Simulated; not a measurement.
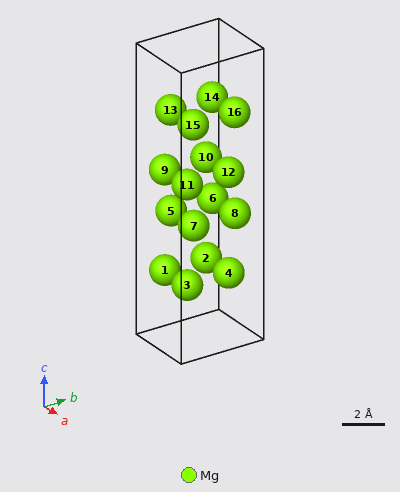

**Figure 1.** The input geometry (spheres-only view of the cell of the calculation, with the vacuum cut short, seen slightly off an axis; atoms are numbered from 1 in the order of the input).

**Run report: Mg, single-point calculation**

System: Mg (slab, 16 atoms in the cell).
Method: DFT PBE+D3(BJ), scalar-relativistic, plane waves, PAW, no spin polarisation.

The structure derives from an entry of the Crystallography Open Database. It belongs to a series of runs on one base structure; here: the slab at its places in the relaxed adsorbed structure. Figures and captions count atoms from 1; the log counts them from 0 in places.

### What the program printed
```
Engine: dft, aarch64-unknown-linux-gnu
Pseudopotentials: kind: paw
Pseudopotential: Mg, paw, valence charge 10, recommended cutoff 420 eV (normal), Mg.paw
Functional definition: PBE
  parameter kappa = 0.804
  parameter beta = 0.06672455060314922
  exchange = pbe_x(kappa = kappa, mu = beta*pi^2/3)
  correlation = pbe_c(beta = beta)
Crystal: 16 atoms, lattice volume = 959.123 Å³
Basis set: ecut = 420 eV, 18753 PW (Γ), exchange–correlation on 90×90×384 points (8 copies of the dense FFT grid, shifted against one another)
Bands: 96, of which v1, the nominal top of the filled ones, is band 80 counted from 1 (79 counted from 0)
Symmetry: 1 space group operations
Space group: P1 (ITA 1), of the structure as read, at distance tolerance 9.9e-5 Å
k-points: 10 of 16 (time reversal used)
Non-local potential: Mg, projectors of the file, l = 0: 3, l = 1: 2, l = 2: 1
PAW form: soft (Blöchl's): semilocal exchange-correlation on the pseudo side does not see the compensation charge
PAW one-centre angular grid: Mg, 110 points (default); XC on 64 Gauss nodes
Initial density: superposition of atomic densities (neutral atoms: chi_scale 0, normalization atom), corrected by the library's trained network
Initial wavefunctions: pseudopotential atomic-orbital guess
Functional: x = pbe(κ = 0.804, μ = 0.2195149727645171), c = pbe(β = 0.06672455060314922)
SCF iter   1: F=—  HF=-30782.217328 eV  |F-HF|=—  |Δ(HF+E_count)|=         —  Δρ=9.07e-4  dr2=1.22e-1  ethr=1.77e-3  p=0.000 e·Å  D=6.89e-5 V/Å  ΔV_dip=-0.00 eV  dr2_dipole=1.06e-4  V_vac-E_F(+/−)=4.03/4.03 eV  ⟨swp⟩=15.1  Hψ=5347  notcnv=0  defer=4
efield: sawtooth ramp at fractional position 0.9026 (placed from the atoms, in the widest stretch of the axis that holds none; the zero of the levels goes with the place), width 0.0400; the density the first Hamiltonian is built on has a dipole p = 0.000 e·Å; the dipole correction subtracts the counter field D = 6.89e-5 V/Å, which shifts the + side's vacuum level by -0.00 eV against the − side's; the planar-averaged density in the ramp window peaks in size at 1.5e-6 e/Å³
preconditioner: auto → LDOS  [metal: Δε(μ)=0.043 eV  Ē_g=4.607 eV  σ=0.100 eV  W_gap=0.24  n_scr=124 (ndim 8)  ℏωp=6.8 eV  f_vac=0.572  D(μ)=10.81/eV (n_scr^D=54)  β→1.0]
SCF iter   2: F=—  HF=-30782.205313 eV  |F-HF|=—  |Δ(HF+E_count)|=   1.20e-2  Δρ=3.47e-4  dr2=1.21e-2  ethr=7.60e-5  p=0.000 e·Å  D=6.15e-5 V/Å  ΔV_dip=-0.00 eV  dr2_dipole=8.03e-6  V_vac-E_F(+/−)=3.92/3.92 eV  ⟨swp⟩=2.0  Hψ=1220  notcnv=0  defer=22
SCF iter   3: F=—  HF=-30782.204650 eV  |F-HF|=—  |Δ(HF+E_count)|=   6.63e-4  Δρ=1.54e-4  dr2=1.70e-3  ethr=7.58e-6  p=0.000 e·Å  D=6.89e-5 V/Å  ΔV_dip=-0.00 eV  dr2_dipole=6.23e-7  V_vac-E_F(+/−)=3.85/3.85 eV  ⟨swp⟩=2.1  Hψ=966  notcnv=0  defer=22
SCF iter   4: F=—  HF=-30782.204576 eV  |F-HF|=—  |Δ(HF+E_count)|=   7.49e-5  Δρ=5.26e-5  dr2=8.97e-5  ethr=1.06e-6  p=0.000 e·Å  D=6.35e-5 V/Å  ΔV_dip=-0.00 eV  dr2_dipole=3.07e-10  V_vac-E_F(+/−)=3.82/3.83 eV  ⟨swp⟩=2.0  Hψ=959  notcnv=0  defer=22
SCF iter   5: F=—  HF=-30782.204627 eV  |F-HF|=—  |Δ(HF+E_count)|=   5.09e-5  Δρ=1.44e-5  dr2=4.20e-6  ethr=5.60e-8  p=0.000 e·Å  D=5.94e-5 V/Å  ΔV_dip=-0.00 eV  dr2_dipole=7.67e-10  V_vac-E_F(+/−)=3.81/3.82 eV  ⟨swp⟩=2.1  Hψ=1014  notcnv=0  defer=22
SCF iter   6: F=—  HF=-30782.204629 eV  |F-HF|=—  |Δ(HF+E_count)|=   2.44e-6  Δρ=4.13e-6  dr2=6.72e-7  ethr=2.62e-9  p=0.000 e·Å  D=5.60e-5 V/Å  ΔV_dip=-0.00 eV  dr2_dipole=9.26e-11  V_vac-E_F(+/−)=3.81/3.81 eV  ⟨swp⟩=2.6  Hψ=1035  notcnv=0  defer=22
SCF iter   7: F=-30782.204629 eV  HF=-30782.204629 eV  |F-HF|=3.82e-9  |Δ(HF+E_count)|=   7.55e-8  Δρ=1.84e-6  dr2=4.60e-8  ethr=6.25e-11  p=0.000 e·Å  D=5.47e-5 V/Å  ΔV_dip=-0.00 eV  dr2_dipole=6.27e-12  V_vac-E_F(+/−)=3.81/3.81 eV  ⟨swp⟩=21.5  Hψ=5138  notcnv=0
SCF 1 converged in 7 iterations: F = -30782.204629 eV  dr2 = 4.60e-8
  greatest PAW one-centre occupation: 1.000 electrons in one spin orbital (limit 2), on the Mg atom at site 5 (counted from 0), in its partial waves of l = 0
SCF converged after 7 iterations
Free energy (F): -30782.204629 eV
Harris-Foulkes:  -30782.204629 eV  (|F-HF|=3.82e-9)
Internal energy: -30782.145258 eV  (E = F + TS)
E sigma→0 (E₀):  -30782.174943 eV
Entropy (-TS):   -0.059371 eV (-3.711 meV/atom)
Fermi energy:    -0.231629 eV
Dipole field:    D = 0.000053 V/Å  (p = 0.000282 e·Å, saw-weighted, corrected)
Work function:   Φ+ = 3.8120 eV   Φ− = 3.8135 eV
Levels:          The Fermi level and band energies are counted from a zero that moves with the ramp; work functions are not
--- Per-component energies (eV) ---
  E_band       = -6624.596910
  E_kinetic    = 1196.681578
  E_local      = -156745.737444  (includes V_loc(G=0)·N_el)
  E_nonlocal   = 1532.160602
  E_hartree    = 74213.707787
  E_xc         = -452.703010
  E_vxc        = -583.881207  (∫ρ·V_xc dr)
  E_paw        = -4679.901427  (= ΣΔE_a)
  E_vpaw       = -451.251248  (= ΣTr[D̂ρ^β])
  E_aug_tail   = -0.000047  (compensation charges beyond the density's cutoff)
  E_efield     = 0.000000  (sawtooth field / dipole correction)
  E_vefield    = 0.000087  (∫n·V_field dr)
  E_ewald      = 54157.373810
  E_disp       = -3.727108  (pairwise vdW)
  E_smearing   = -0.059371  (= −TS)
  E_closure    = 0.000000  (closes the sum)
  Σ components = -30782.204629   (vs F -30782.204629, Δ=0.00e0)
--- Forces (eV/Å), atoms counted from 1 ---
  atom   1  Mg    -0.00010040    -0.00055042    -0.03818089
  atom   2  Mg    -0.00051356    -0.00067948    -0.03832402
  atom   3  Mg    -0.00015477    -0.00011198    -0.03962427
  atom   4  Mg     0.00027424    -0.00068664    -0.03735032
  atom   5  Mg    -0.00236969    -0.00453195     0.04181522
  atom   6  Mg    -0.00116936    -0.00696871     0.03763526
  atom   7  Mg     0.00006731    -0.00472132     0.04031912
  atom   8  Mg    -0.00150733    -0.00508817     0.04247336
  atom   9  Mg     0.00133683     0.00227131    -0.00655604
  atom  10  Mg     0.00136961     0.00109319    -0.01134806
  atom  11  Mg    -0.00220059    -0.00110325    -0.01610353
  atom  12  Mg     0.00006562     0.00135500    -0.00665348
  atom  13  Mg    -0.01558580     0.01199727     0.02396604
  atom  14  Mg     0.00269587    -0.00681248    -0.00961378
  atom  15  Mg     0.01958871    -0.00268688     0.00878952
  atom  16  Mg    -0.00179684     0.01722463     0.00875001
  max |Σ_I F_I| component: 5.87e-6 eV/Å
--- Band table (eV; the first three rows and the last of 10) ---
  k-point 0: bands = ["-76.1691", "-76.1639", "-76.1628", "-76.1591", "-76.1585", "-76.1565", "-76.1561", "-76.1557", "-75.8873", "-75.8852", "-75.8840", "-75.8830", "-75.8789", "-75.8771", "-75.8766", "-75.8756", "-42.9529", "-42.9474", "-42.9457", "-42.9429", "-42.9420", "-42.9396", "-42.9391", "-42.9388", "-42.9202", "-42.9192", "-42.9168", "-42.9115", "-42.9113", "-42.9111", "-42.8988", "-42.8981", "-42.8956", "-42.8904", "-42.8903", "-42.8901", "-42.8898", "-42.8892", "-42.8833", "-42.8832", "-42.6563", "-42.6530", "-42.6526", "-42.6523", "-42.6510", "-42.6503", "-42.6498", "-42.6382", "-42.6380", "-42.6379", "-42.6345", "-42.6342", "-42.6336", "-42.6330", "-42.6300", "-42.6296", "-42.6289", "-42.6219", "-42.6219", "-42.6205", "-42.6201", "-42.6199", "-42.6136", "-42.6135", "-6.8799", "-6.0440", "-4.6968", "-2.8524", "-1.9947", "-1.9942", "-1.9930", "-1.9359", "-1.9340", "-1.9326", "-1.2509", "-1.2480", "-1.2468", "-1.1509", "-1.1490", "-1.1441", "-1.1076", "0.1836", "0.1921", "0.1955", "0.3576", "0.3603", "0.3671", "1.1787", "1.9140", "1.9157", "1.9178", "2.1867", "2.1894", "2.1922", "2.7093", "3.4760"]
  k-point 1: bands = ["-76.1691", "-76.1638", "-76.1629", "-76.1592", "-76.1582", "-76.1567", "-76.1561", "-76.1559", "-75.8871", "-75.8851", "-75.8842", "-75.8830", "-75.8786", "-75.8772", "-75.8767", "-75.8757", "-42.9527", "-42.9472", "-42.9460", "-42.9423", "-42.9421", "-42.9399", "-42.9391", "-42.9390", "-42.9180", "-42.9161", "-42.9138", "-42.9091", "-42.9091", "-42.9072", "-42.9011", "-42.8987", "-42.8963", "-42.8935", "-42.8925", "-42.8925", "-42.8901", "-42.8892", "-42.8874", "-42.8843", "-42.6553", "-42.6513", "-42.6511", "-42.6508", "-42.6493", "-42.6487", "-42.6478", "-42.6373", "-42.6371", "-42.6360", "-42.6351", "-42.6345", "-42.6339", "-42.6326", "-42.6310", "-42.6299", "-42.6285", "-42.6254", "-42.6229", "-42.6226", "-42.6221", "-42.6192", "-42.6175", "-42.6146", "-6.5629", "-5.7294", "-4.3854", "-4.0716", "-3.2578", "-2.8564", "-2.8559", "-2.5433", "-2.0578", "-2.0575", "-1.9490", "-0.8193", "-0.8190", "-0.8140", "-0.5287", "-0.5277", "-0.2467", "0.4696", "0.4701", "0.9097", "1.1984", "1.2003", "1.4741", "1.4982", "1.6216", "1.6773", "1.6777", "2.7244", "2.7251", "2.8566", "3.0123", "3.3210"]
  k-point 2: bands = ["-76.1690", "-76.1636", "-76.1632", "-76.1592", "-76.1575", "-76.1573", "-76.1561", "-76.1559", "-75.8868", "-75.8850", "-75.8846", "-75.8831", "-75.8781", "-75.8776", "-75.8768", "-75.8758", "-42.9525", "-42.9469", "-42.9464", "-42.9422", "-42.9412", "-42.9410", "-42.9391", "-42.9390", "-42.9156", "-42.9109", "-42.9088", "-42.9060", "-42.9060", "-42.9035", "-42.9029", "-42.8990", "-42.8975", "-42.8974", "-42.8956", "-42.8955", "-42.8954", "-42.8912", "-42.8867", "-42.8867", "-42.6535", "-42.6521", "-42.6502", "-42.6494", "-42.6466", "-42.6460", "-42.6398", "-42.6389", "-42.6387", "-42.6383", "-42.6333", "-42.6331", "-42.6321", "-42.6316", "-42.6309", "-42.6308", "-42.6272", "-42.6267", "-42.6266", "-42.6256", "-42.6248", "-42.6247", "-42.6172", "-42.6167", "-5.6203", "-5.6187", "-4.7940", "-4.7921", "-3.4604", "-3.4584", "-3.1578", "-3.1573", "-2.3529", "-2.3526", "-1.6295", "-1.6277", "-1.0654", "-1.0652", "0.0660", "0.0683", "0.5305", "0.5339", "1.5233", "1.5248", "1.9745", "1.9775", "2.2372", "2.2384", "2.2939", "2.3004", "2.3867", "2.3900", "2.4971", "2.5001", "3.7940", "3.7962"]
  k-point 9: bands = ["-76.1690", "-76.1634", "-76.1633", "-76.1592", "-76.1577", "-76.1570", "-76.1565", "-76.1558", "-75.8867", "-75.8854", "-75.8841", "-75.8832", "-75.8782", "-75.8773", "-75.8770", "-75.8757", "-42.9526", "-42.9467", "-42.9466", "-42.9422", "-42.9414", "-42.9407", "-42.9395", "-42.9388", "-42.9158", "-42.9109", "-42.9087", "-42.9064", "-42.9057", "-42.9033", "-42.9029", "-42.8988", "-42.8976", "-42.8970", "-42.8959", "-42.8958", "-42.8951", "-42.8913", "-42.8871", "-42.8864", "-42.6533", "-42.6525", "-42.6498", "-42.6494", "-42.6466", "-42.6463", "-42.6397", "-42.6390", "-42.6384", "-42.6381", "-42.6333", "-42.6331", "-42.6323", "-42.6315", "-42.6310", "-42.6308", "-42.6273", "-42.6264", "-42.6261", "-42.6259", "-42.6252", "-42.6247", "-42.6173", "-42.6164", "-5.6205", "-5.6185", "-4.7953", "-4.7908", "-3.4619", "-3.4568", "-3.1580", "-3.1572", "-2.3531", "-2.3524", "-1.6307", "-1.6264", "-1.0654", "-1.0652", "0.0649", "0.0694", "0.5303", "0.5342", "1.5221", "1.5234", "1.9761", "1.9793", "2.2392", "2.2409", "2.2941", "2.3008", "2.3872", "2.3915", "2.4920", "2.4943", "3.8032", "3.8071"]
```

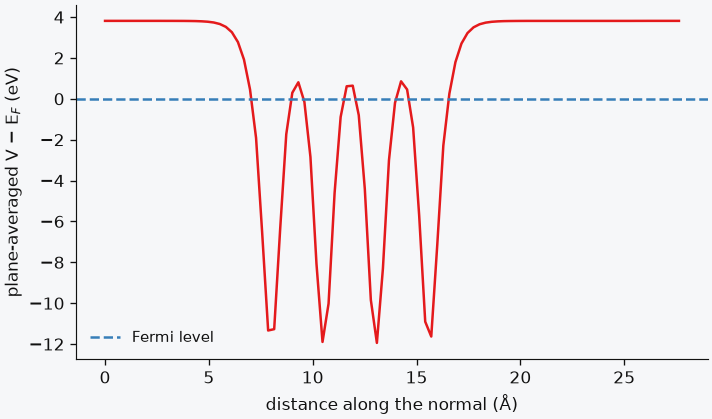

**Figure 2.** Plane average of the electrostatic potential energy of an electron across the cell, from the Fermi level. The vacuum level lies 3.81 eV above the Fermi level.

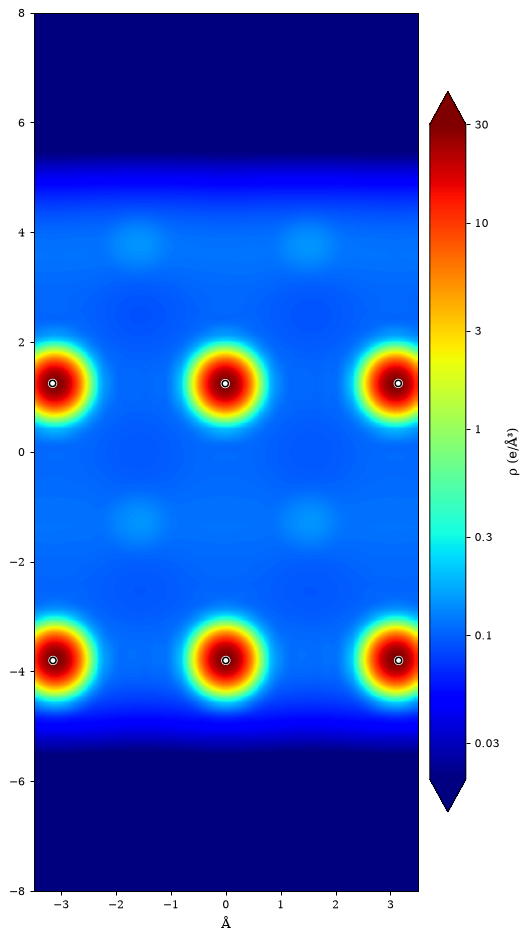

**Figure 3.** Valence electron density on the (100) plane of the calculation cell, a cut from vacuum to vacuum. Circles mark the nuclei in the plane (Mg). Mg–Mg (3.15 Å): ρ at the midpoint is about 0.11 e/Å³. The density dies away to nearly zero in the vacuum. Core electrons are frozen (PAW), so the fields are smoothed inside the atomic spheres.

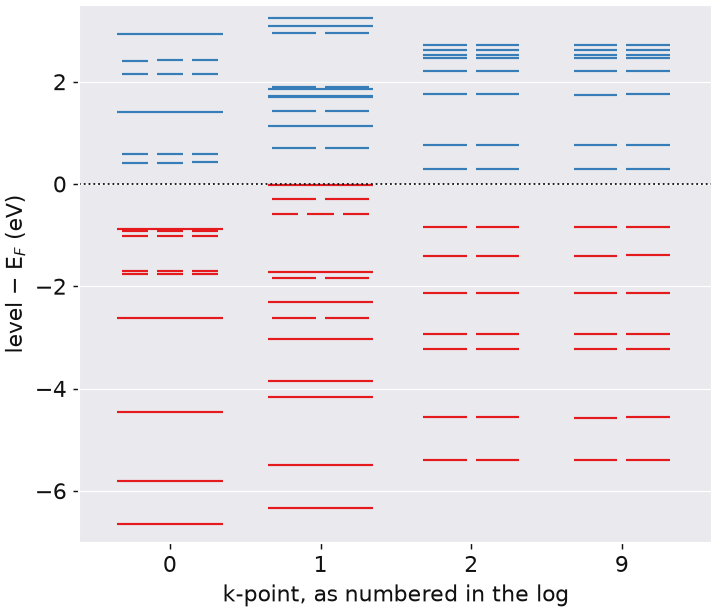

**Figure 4.** Kohn–Sham levels near the Fermi level (dotted) at the few k-points that the log prints; levels within 0.02 eV of each other stand side by side. The system is metallic on the full mesh.

This output came from the following input.

### Input file
```yaml
crystal:
  lattice:
    - [6.2975027379, 0.0, 0.0]
    - [-3.1487513689, 5.4537973514, 0.0]
    - [0.0, 0.0, 27.9258793496]
  atoms:
    - { symbol: Mg, position: [0.3333333333, 0.1666666667, 0.2864726263] }
    - { symbol: Mg, position: [0.3333333333, 0.6666666667, 0.2864726263] }
    - { symbol: Mg, position: [0.8333333333, 0.1666666667, 0.2864726263] }
    - { symbol: Mg, position: [0.8333333333, 0.6666666667, 0.2864726263] }
    - { symbol: Mg, position: [0.1666666667, 0.3333333333, 0.3769726634] }
    - { symbol: Mg, position: [0.1666666667, 0.8333333333, 0.3769726634] }
    - { symbol: Mg, position: [0.6666666667, 0.3333333333, 0.3769726634] }
    - { symbol: Mg, position: [0.6666666667, 0.8333333333, 0.3769726634] }
    - { symbol: Mg, position: [0.3319160999, 0.1644764706, 0.4671005836] }
    - { symbol: Mg, position: [0.3318818236, 0.6648601232, 0.4672179334] }
    - { symbol: Mg, position: [0.8319472005, 0.1647580047, 0.467237812] }
    - { symbol: Mg, position: [0.8321033238, 0.6648254308, 0.4671922024] }
    - { symbol: Mg, position: [0.1642456045, 0.3290758865, 0.5580671353] }
    - { symbol: Mg, position: [0.1643285748, 0.8300633706, 0.5587831326] }
    - { symbol: Mg, position: [0.6636246054, 0.3300019441, 0.5583773359] }
    - { symbol: Mg, position: [0.6637635726, 0.8290785715, 0.5584212403] }
basis:
  ecutwfc: 420
kpoints:
  mp_grid: { grid: [4, 4, 1] }
hamiltonian:
  xc: pbe
  dispersion: d3bj
scf:
  occupations: { method: gaussian, width: 0.1 }
output:
  forces: true
  eigenvalues: true
  write_density: true
  volumetric_format: npy
efield:
  axis: 3
  dipole_correction: true
  ramp_width: 0.04
```

Launch command:
```bash
dft run input.yaml --threads 4 --pin off --max-ram 10240MiB --backend cpu --events-out ev --progress --plain --runs-dir out
```

### Results in brief

```tsv
quantity	value
outcome	converged
electrons treated	160
free energy	−30782.2046 eV
work function, top face	3.81 eV
work function, bottom face	3.81 eV
Fermi energy	−0.232 eV
gap on the k-point mesh	none (metallic)
work function (upper face)	3.81 eV
largest force (length of the vector)	0.043 eV/Å
hardware	4 threads of Arm Neoverse V1, 24 GiB of memory available, shared host
wall time	20 s (CPU time 78 s)
peak memory	2 GiB
```
